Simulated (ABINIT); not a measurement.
# Run report: SnSeS, GW calculation (part 1 of 3)

SnSeS (P3m1, 3 atoms in the cell), computed with Kohn-Sham DFT of a periodic cell, PBEsol, PseudoDojo NC SR PBEsol v0.4.1 standard, GW, no spin polarisation (ABINIT 10.8.3).

The structure derives from a Materials Project entry.

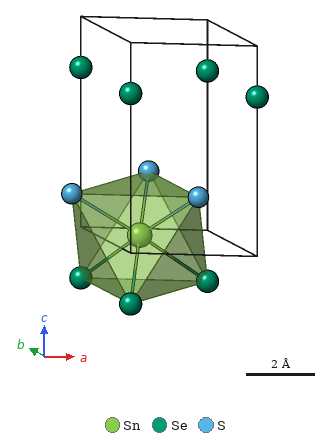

Fig. 1: The structure as given in the input (polyhedral view of the cell of the calculation, seen slightly off an axis; polyhedra are completed across the faces of the cell). An atom can appear more than once, as a periodic image.

Input:
```
# Datasets
ndtset 4

# Pseudopotentials
pp_dirpath "./"
pseudos "Sn.upf, Se.upf, S.upf"

# Structure
acell 3*1.0
rprim
     7.1057532950     0.0000000000     0.0000000000
    -3.5528766475     6.1537628664     0.0000000000
     0.0000000000     0.0000000000    12.0262643192
ntypat 3
znucl 50 34 16
natom 3
typat 1 2 3
xred
            1/3            2/3   0.0076460600
            0.0            0.0   0.7577104000
            2/3            1/3   0.2346445400

# Plane-wave basis
ecut 39.0

# k points
kptopt 1
ngkpt 4 4 2
nshiftk 1
shiftk 0.0 0.0 0.0
istwfk *1

# Exchange and correlation
ixc -116133

# Bands and occupations
occopt 1

# SCF cycle
nstep 80
diemac 6.0

# Output
iomode 3
prteig 0
prtebands 0

# Dataset 1: ground state
nband1 18
tolvrs1 1.0e-12
prtden1 1
prtwf1 0

# Dataset 2: empty bands at fixed density
iscf2 -2
getden2 1
nband2 82
nbdbuf2 6
tolwfr2 1.0e-12
nstep2 120
prtden2 0

# Dataset 3: screening
optdriver3 3
getwfk3 2
nband3 76
ecuteps3 4.0
ecutwfn3 23.0
inclvkb3 2
gwcalctyp3 7

# Dataset 4: self-energy
optdriver4 4
getwfk4 2
nband4 26
ecuteps4 4.0
ecutsigx4 39.0
ecutwfn4 39.0
symsigma4 1
gwcalctyp4 7
getscr4 3
gw_qprange4 0
```

Launch command:
```bash
abinit run.abi > log 2>&1
```

Output:
```
.Version 10.8.3 of ABINIT
 DATASET    1 : space group P3 m 1 (#156); Bravais hP (primitive hexag.)
================================================================================
 Values of the parameters that define the memory need for DATASET  1.
     intxc =       0    ionmov =       0      iscf =       7    lmnmax =       6
     lnmax =       6     mgfft =      72  mpssoang =       3    mqgrid =    3381
     natom =       3  nloc_mem =       1    nspden =       1   nspinor =       1
    nsppol =       1      nsym =       6    n1xccc =    2501    ntypat =       3
    occopt =       1   xclevel =       2
       mpw =        6144          nfft =      115200          nkpt =           8
================================================================================
================================================================================

 DATASET    2 : space group P3 m 1 (#156); Bravais hP (primitive hexag.)
================================================================================
 Values of the parameters that define the memory need for DATASET  2.
     intxc =       0    ionmov =       0      iscf =      -2    lmnmax =       6
     lnmax =       6     mgfft =      72  mpssoang =       3    mqgrid =    3381
     natom =       3  nloc_mem =       1    nspden =       1   nspinor =       1
    nsppol =       1      nsym =       6    n1xccc =    2501    ntypat =       3
    occopt =       1   xclevel =       2
       mpw =        6144          nfft =      115200          nkpt =           8
================================================================================
================================================================================

 DATASET    3 : space group P3 m 1 (#156); Bravais hP (primitive hexag.)
================================================================================
 Values of the parameters that define the memory need for DATASET  3.
     intxc =       0    ionmov =       0      iscf =       7    lmnmax =       6
     lnmax =       6     mgfft =      54  mpssoang =       3    mqgrid =    3001
     natom =       3  nloc_mem =       1    nspden =       1   nspinor =       1
    nsppol =       1      nsym =       6    n1xccc =    2501    ntypat =       3
    occopt =       1   xclevel =       2
       mpw =        2791          nfft =       55296          nkpt =           8
================================================================================
================================================================================

 DATASET    4 : space group P3 m 1 (#156); Bravais hP (primitive hexag.)
================================================================================
 Values of the parameters that define the memory need for DATASET  4.
     intxc =       0    ionmov =       0      iscf =       7    lmnmax =       6
     lnmax =       6     mgfft =      72  mpssoang =       3    mqgrid =    3381
     natom =       3  nloc_mem =       1    nspden =       1   nspinor =       1
    nsppol =       1      nsym =       6    n1xccc =    2501    ntypat =       3
    occopt =       1   xclevel =       2
       mpw =        6144          nfft =      115200          nkpt =           8
================================================================================
================================================================================

--------------------------------------------------------------------------------
------------- Echo of variables that govern the present computation ------------
--------------------------------------------------------------------------------
 -outvars: echo values of preprocessed input variables --------
            acell      1.0000000000E+00  1.0000000000E+00  1.0000000000E+00 Bohr
              amu      1.18710000E+02  7.89600000E+01  3.20660000E+01
           diemac      6.00000000E+00
             ecut1     3.90000000E+01 Hartree
             ecut2     3.90000000E+01 Hartree
             ecut3     2.30000000E+01 Hartree
             ecut4     3.90000000E+01 Hartree
          ecuteps1     0.00000000E+00 Hartree
          ecuteps2     0.00000000E+00 Hartree
          ecuteps3     4.00000000E+00 Hartree
          ecuteps4     4.00000000E+00 Hartree
         ecutsigx1     0.00000000E+00 Hartree
         ecutsigx2     0.00000000E+00 Hartree
         ecutsigx3     0.00000000E+00 Hartree
         ecutsigx4     3.90000000E+01 Hartree
          ecutwfn1     0.00000000E+00 Hartree
          ecutwfn2     0.00000000E+00 Hartree
          ecutwfn3     2.30000000E+01 Hartree
          ecutwfn4     3.90000000E+01 Hartree
           getden1          0
           getden2          1
           getden3          0
           getden4          0
           getscr1          0
           getscr2          0
           getscr3          0
           getscr4          3
           getwfk1          0
           getwfk2          0
           getwfk3          2
           getwfk4          2
        gwcalctyp1          0
        gwcalctyp2          0
        gwcalctyp3          7
        gwcalctyp4          7
             iscf1          7
             iscf2         -2
             iscf3          7
             iscf4          7
              ixc     -116133
           jdtset        1    2    3    4
         kptrlatt        4    0    0      0    4    0      0    0    2
          kptrlen      2.40525286E+01
            natom           3
            nband1         18
            nband2         82
            nband3         76
            nband4         26
           nbdbuf1          0
           nbdbuf2          6
           nbdbuf3          0
           nbdbuf4          0
           ndtset           4
            ngfft1         40      40      72
            ngfft2         40      40      72
            ngfft3         32      32      54
            ngfft4         40      40      72
             nkpt           8
           npweps1          0
           npweps2          0
           npweps3        209
           npweps4        209
          npwsigx1          0
          npwsigx2          0
          npwsigx3          0
          npwsigx4       6093
            nstep1         80
            nstep2        120
            nstep3         80
            nstep4         80
             nsym           6
           ntypat           3
        optdriver1          0
        optdriver2          0
        optdriver3          3
        optdriver4          4
           prtden1          1
           prtden2          0
           prtden3          1
           prtden4          1
        prtebands           0
           prteig           0
            prtwf1          0
            prtwf2          1
            prtwf3          1
            prtwf4          1
            rprim      7.1057532950E+00  0.0000000000E+00  0.0000000000E+00
                      -3.5528766475E+00  6.1537628664E+00  0.0000000000E+00
                       0.0000000000E+00  0.0000000000E+00  1.2026264319E+01
          spgroup         156
           tolvrs1     1.00000000E-12
           tolvrs2     0.00000000E+00
           tolvrs3     0.00000000E+00
           tolvrs4     0.00000000E+00
           tolwfr1     0.00000000E+00
           tolwfr2     1.00000000E-12
           tolwfr3     0.00000000E+00
           tolwfr4     0.00000000E+00
            typat      1  2  3
           xangst     -4.3781180245E-17  2.1709540453E+00  4.8659717035E-02
                       0.0000000000E+00  0.0000000000E+00  4.8220879327E+00
                       1.8801013537E+00  1.0854770227E+00  1.4932837200E+00
            xcart     -8.2734440132E-17  4.1025085776E+00  9.1953538560E-02
                       0.0000000000E+00  0.0000000000E+00  9.1124255478E+00
                       3.5528766475E+00  2.0512542888E+00  2.8218972591E+00
             xred      3.3333333333E-01  6.6666666667E-01  7.6460600000E-03
                       0.0000000000E+00  0.0000000000E+00  7.5771040000E-01
                       6.6666666667E-01  3.3333333333E-01  2.3464454000E-01
            znucl       50.00000   34.00000   16.00000

================================================================================

 chkinp: Checking input parameters for consistency, jdtset=   1.

 chkinp: Checking input parameters for consistency, jdtset=   2.

 chkinp: Checking input parameters for consistency, jdtset=   3.

 chkinp: Checking input parameters for consistency, jdtset=   4.

================================================================================
== DATASET  1 ==================================================================

--- !DatasetInfo
iteration_state: {dtset: 1, }
dimensions: {natom: 3, nkpt: 8, mband: 18, nsppol: 1, nspinor: 1, nspden: 1, mpw: 6144, }
cutoff_energies: {ecut:  39.0, pawecutdg:  -1.0, }
electrons: {nelect:   3.60000000E+01, charge:   0.00000000E+00, occopt:   1.00000000E+00, tsmear:   1.00000000E-02, }
meta: {optdriver: 0, ionmov: 0, optcell: 0, iscf: 7, paral_kgb: 0, }
...

 Real(R)+Recip(G) space primitive vectors, cartesian coordinates (Bohr,Bohr^-1):
 R(1)=  7.1057533  0.0000000  0.0000000  G(1)=  0.1407310  0.0812511  0.0000000
 R(2)= -3.5528766  6.1537629  0.0000000  G(2)=  0.0000000  0.1625022  0.0000000
 R(3)=  0.0000000  0.0000000 12.0262643  G(3)=  0.0000000  0.0000000  0.0831513
 Unit cell volume ucvol=  5.2587391E+02 bohr^3
 Angles (23,13,12)=  9.00000000E+01  9.00000000E+01  1.20000000E+02 degrees

 getcut: wavevector=  0.0000  0.0000  0.0000  ngfft=  40  40  72
         ecut(hartree)=     39.000   => boxcut(ratio)=   2.00241

--- Pseudopotential description ------------------------------------------------
- pspini: atom type   1  psp file is ./Sn.upf
  50.00000  14.00000  180301                  znucl, zion, pspdat
12 -116133 2 -1 1628                          pspcod,pspxc,lmax,lloc,mmax
     nproj     2     2     2

- pspini: atom type   2  psp file is ./Se.upf
  34.00000  16.00000  180301                  znucl, zion, pspdat
12 -116133 2 -1 1198                          pspcod,pspxc,lmax,lloc,mmax
     nproj     2     2     2

- pspini: atom type   3  psp file is ./S.upf
  16.00000   6.00000  180301                  znucl, zion, pspdat
12 -116133 2 -1 1146                          pspcod,pspxc,lmax,lloc,mmax
     nproj     2     2     2

   2.53234380E+03                                ecore*ucvol(ha*bohr**3)
--------------------------------------------------------------------------------

================================================================================

--- !BeginCycle
iteration_state: {dtset: 1, }
solver: {iscf: 7, nstep: 80, nline: 4, wfoptalg: 0, }
tolerances: {tolvrs: 1.00E-12, }
...

     iter   Etot(hartree)      deltaE(h)  residm     vres2
 ETOT  1  -206.76409873519    -2.068E+02 1.061E+00 4.664E+02
 ETOT  2  -210.67047471196    -3.906E+00 3.521E-02 9.040E+02
 ETOT  3  -210.77824606944    -1.078E-01 4.762E-03 7.374E+01
 ETOT  4  -210.78696406609    -8.718E-03 8.187E-04 4.021E+01
 ETOT  5  -210.79189383449    -4.930E-03 9.540E-05 2.379E+00
 ETOT  6  -210.79231389685    -4.201E-04 1.297E-05 4.957E-02
 ETOT  7  -210.79231864938    -4.753E-06 1.433E-06 1.837E-02
 ETOT  8  -210.79231964646    -9.971E-07 1.711E-07 2.886E-03
 ETOT  9  -210.79231994054    -2.941E-07 3.707E-08 3.999E-04
 ETOT 10  -210.79232000518    -6.464E-08 4.867E-09 8.959E-06
 ETOT 11  -210.79232000646    -1.278E-09 1.526E-09 3.486E-06
 ETOT 12  -210.79232000676    -2.988E-10 2.530E-10 9.268E-08
 ETOT 13  -210.79232000679    -2.663E-11 5.255E-11 3.694E-08
 ETOT 14  -210.79232000680    -1.197E-11 1.074E-11 2.823E-10
 ETOT 15  -210.79232000681    -9.038E-12 1.548E-12 9.041E-10
 ETOT 16  -210.79232000680     8.612E-12 3.795E-13 1.996E-11
 ETOT 17  -210.79232000680    -1.904E-12 1.064E-13 3.602E-12
 ETOT 18  -210.79232000680     3.951E-12 2.037E-14 3.186E-12
 ETOT 19  -210.79232000680    -3.411E-13 5.365E-15 1.014E-14

 At SCF step   19       vres2   =  1.01E-14 < tolvrs=  1.00E-12 =>converged.

 Cartesian components of stress tensor (hartree/bohr^3)
  sigma(1 1)=  7.69095599E-06  sigma(3 2)=  0.00000000E+00
  sigma(2 2)=  7.69095627E-06  sigma(3 1)=  0.00000000E+00
  sigma(3 3)=  2.15057318E-05  sigma(2 1)=  0.00000000E+00

--- !ResultsGS
iteration_state: {dtset: 1, }
comment   : Summary of ground state results
lattice_vectors:
- [  7.1057533,   0.0000000,   0.0000000, ]
- [ -3.5528766,   6.1537629,   0.0000000, ]
- [  0.0000000,   0.0000000,  12.0262643, ]
lattice_lengths: [   7.10575,    7.10575,   12.02626, ]
lattice_angles: [ 90.000,  90.000, 120.000, ] # degrees, (23, 13, 12)
lattice_volume:   5.2587391E+02
convergence: {deltae: -3.411E-13, res2:  1.014E-14, residm:  5.365E-15, diffor: null, }
etotal    :  -2.10792320E+02
entropy   :   0.00000000E+00
fermie    :   1.10750092E-01
cartesian_stress_tensor: # hartree/bohr^3
- [  7.69095599E-06,   0.00000000E+00,   0.00000000E+00, ]
- [  0.00000000E+00,   7.69095627E-06,   0.00000000E+00, ]
- [  0.00000000E+00,   0.00000000E+00,   2.15057318E-05, ]
pressure_GPa:  -3.6176E-01
xred      :
- [  3.3333E-01,   6.6667E-01,   7.6461E-03, Sn]
- [  0.0000E+00,   0.0000E+00,   7.5771E-01, Se]
- [  6.6667E-01,   3.3333E-01,   2.3464E-01,  S]
cartesian_forces: # hartree/bohr
- [ -0.00000000E+00,  -0.00000000E+00,  -4.07166648E-04, ]
- [ -0.00000000E+00,  -0.00000000E+00,  -5.06820809E-04, ]
- [ -0.00000000E+00,  -0.00000000E+00,   9.13987457E-04, ]
force_length_stats: {min:   4.07166648E-04, max:   9.13987457E-04, mean:   6.09324971E-04, }
...

 Integrated electronic density in atomic spheres:
 ------------------------------------------------
 Atom  Sphere_radius  Integrated_density
    1        2.00000         10.47733533
    2        2.00000         13.21528348
    3        2.00000          3.84433039
================================================================================

 ----iterations are completed or convergence reached----

 Mean square residual over all n,k,spin=   54.373E-18; max=  53.648E-16
 reduced coordinates (array xred) for    3 atoms
       0.333333333333      0.666666666667      0.007646060000
       0.000000000000      0.000000000000      0.757710400000
       0.666666666667      0.333333333333      0.234644540000
 rms dE/dt=  4.4963E-03; max dE/dt=  6.0980E-03; dE/dt below (all hartree)
    1       0.000000000000      0.000000000000      0.004899530211
    2       0.000000000000      0.000000000000      0.006097997492
    3       0.000000000000      0.000000000000     -0.010989018254

 cartesian coordinates (angstrom) at end:
    1     -0.00000000000000     2.17095404532720     0.04865971703508
    2      0.00000000000000     0.00000000000000     4.82208793267826
    3      1.88010135373097     1.08547702266360     1.49328372001076

 cartesian forces (hartree/bohr) at end:
    1     -0.00000000000000    -0.00000000000000    -0.00040716664777
    2     -0.00000000000000    -0.00000000000000    -0.00050682080880
    3     -0.00000000000000    -0.00000000000000     0.00091398745657
 frms,max,avg= 3.7387239E-04 9.1398746E-04   0.000E+00  0.000E+00 -2.359E-07 h/b

 cartesian forces (eV/Angstrom) at end:
    1     -0.00000000000000    -0.00000000000000    -0.02093735084998
    2     -0.00000000000000    -0.00000000000000    -0.02606177384621
    3     -0.00000000000000    -0.00000000000000     0.04699912469619
 frms,max,avg= 1.9225291E-02 4.6999125E-02   0.000E+00  0.000E+00 -1.213E-05 e/A
 length scales=  1.000000000000  1.000000000000  1.000000000000 bohr
              =  0.529177210544  0.529177210544  0.529177210544 angstroms
 Fermi (or HOMO) energy (hartree) =   0.11075   Average Vxc (hartree)=  -0.35525
 Eigenvalues (hartree) for nkpt=   8  k points:
 kpt#   1, nband= 18, wtk=  0.03125, kpt=  0.0000  0.0000  0.0000 (reduced coord)
  -1.60254   -1.60254   -1.60160   -1.60160   -1.60128   -0.66427   -0.66427   -0.66313
  -0.66238   -0.66238   -0.39316   -0.32952   -0.09984    0.07648    0.07648    0.09955
   0.10909    0.10909
 prteigrs : prtvol=0 or 1, do not print more k-points.

--- !EnergyTerms
iteration_state     : {dtset: 1, }
comment             : Components of total free energy in Hartree
kinetic             :  1.29394393071390E+02
hartree             :  7.17584751517383E+01
xc                  : -4.89588725010410E+01
Ewald energy        : -1.03572191149789E+02
psp_core            :  4.81549614128767E+00
local_psp           : -1.90835284668742E+02
non_local_psp       : -7.33943360516403E+01
total_energy        : -2.10792320006797E+02
total_energy_eV     : -5.73595123739138E+03
band_energy         : -2.38412490214637E+01
...

 Cartesian components of stress tensor (hartree/bohr^3)
  sigma(1 1)=  7.69095599E-06  sigma(3 2)=  0.00000000E+00
  sigma(2 2)=  7.69095627E-06  sigma(3 1)=  0.00000000E+00
  sigma(3 3)=  2.15057318E-05  sigma(2 1)=  0.00000000E+00

-Cartesian components of stress tensor (GPa)         [Pressure= -3.6176E-01 GPa]
- sigma(1 1)=  2.26275737E-01  sigma(3 2)=  0.00000000E+00
- sigma(2 2)=  2.26275746E-01  sigma(3 1)=  0.00000000E+00
- sigma(3 3)=  6.32720475E-01  sigma(2 1)=  0.00000000E+00
```

The ABINIT run behind this (3 atoms in its input) took 2.8 min of wall time on one thread of Intel Xeon 6975P-C (Granite Rapids). The host was shared, so the time is rough.
